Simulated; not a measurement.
# HfN (Fm-3m): phonon calculation by linear response in Python

What are the phonon frequencies of HfN (Fm-3m)? Wanted for HfN (Fm-3m): a phonon calculation by linear response.

Program: an electronic-structure code through its Python package. Level of theory: DFT PBE, plane waves, PAW. These are calculated values, not measurements.

### Step 1. Starting point

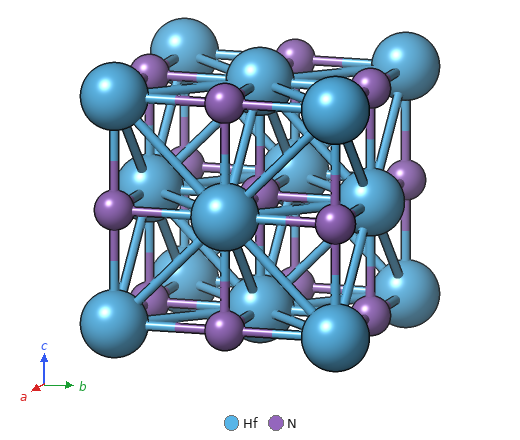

The starting structure, viewed slightly off an axis; hafnium blue, nitrogen purple. The cell is the conventional one. Atoms on cell faces are repeated.

hfn.vasp, read by the script:

```text
HfN
1.0
   0.00000000    2.25600000    2.25600000
   2.25600000    0.00000000    2.25600000
   2.25600000    2.25600000    0.00000000
Hf N
1 1
Direct
   0.00000000    0.00000000    0.00000000
   0.50000000    0.50000000    0.50000000
```

### Step 2. Script

File run_dfpt.py:

```python
# -*- coding: utf-8 -*-
"""DFPT phonons of HfN."""

from pathlib import Path

import dft as az
from ase.io import read
import numpy as np

SETTINGS = {
    "occupations": "fermi_dirac",
    "sigma": 0.1,
    "mesh": (14, 14, 14),
}

atoms = read("hfn.vasp", format="vasp")
crystal = az.Crystal.from_ase(atoms)

job = (
    crystal.calculation()
    .functional(az.Functional.PBE)
    .pseudopotentials("paw")
    .basis(31 * az.Ry)
    .occupations(SETTINGS["occupations"], width=SETTINGS["sigma"])
    .kpoints(*SETTINGS["mesh"])  # the mesh must be finer for metals
    .phonons("dfpt", points=[(0, 0, 0), (0.5, 0.5, 0), (0.5, 0, 0)])
)
result = job.run(threads=1, runs_dir="runs")
ph = result.phonons

for q in ph.qpoints:
    thz = np.asarray(q.omega_inv_cm) / 33.35641
    print("q = ({:.2f}, {:.2f}, {:.2f})".format(*q.q_frac), np.round(thz, 2) + 0.0, "THz")
```

### Step 3. Launch

Command:

```console
$ python run_dfpt.py
```

Output:

```text
q = (0.00, 0.00, 0.00) [ 0.    0.    0.   15.05 15.05 15.05] THz
q = (0.50, 0.50, 0.00) [ 4.36  4.36  4.97 14.48 15.22 15.22] THz
q = (0.50, 0.00, 0.00) [ 3.65  3.65  4.59 15.26 15.94 15.94] THz
```

Wall time 3.4 min (1 thread of Arm Neoverse V1, shared host); peak memory 1.3 GiB.

### Step 4. The run's own record

From the engine's report, whether the script printed it or not:

```
             item         value
SCF cycles in all             9
  k-points solved           104
      plane waves           459
            bands            20
valence electrons            31
 free energy (eV)  -16108.68577
 Fermi level (eV)        24.002
```

### Step 5. The modes

Frequencies in cm⁻¹ (negative: imaginary):

| q | frequencies |
| --- | --- |
| 0.000 0.000 0.000 | 0 0 0 502 502 502 |
| 0.500 0.500 0.000 | 145 145 166 483 508 508 |
| 0.500 0.000 0.000 | 122 122 153 509 532 532 |

### Step 6. Outcome

| quantity | value |
| --- | --- |
| free energy | -16108.6858 eV (-8054.3429 eV/atom) |
| gap on the mesh | none |
| highest frequency | 532 cm⁻¹ |
| imaginary modes at these points | none |

No mode at these points is imaginary. The highest lies at 532 cm⁻¹ (15.9 THz). Filled and empty levels meet on the mesh: no gap at this level. Caveats:
- Spin is left out of this run.
- The cell isn't relaxed first, so the values belong to this volume.
- Spin-orbit coupling, which matters for elements this heavy, is left out.
- The structure is taken as given; imaginary modes can come from an unrelaxed or unstable start. Phonons of metals also depend on mesh and smearing.
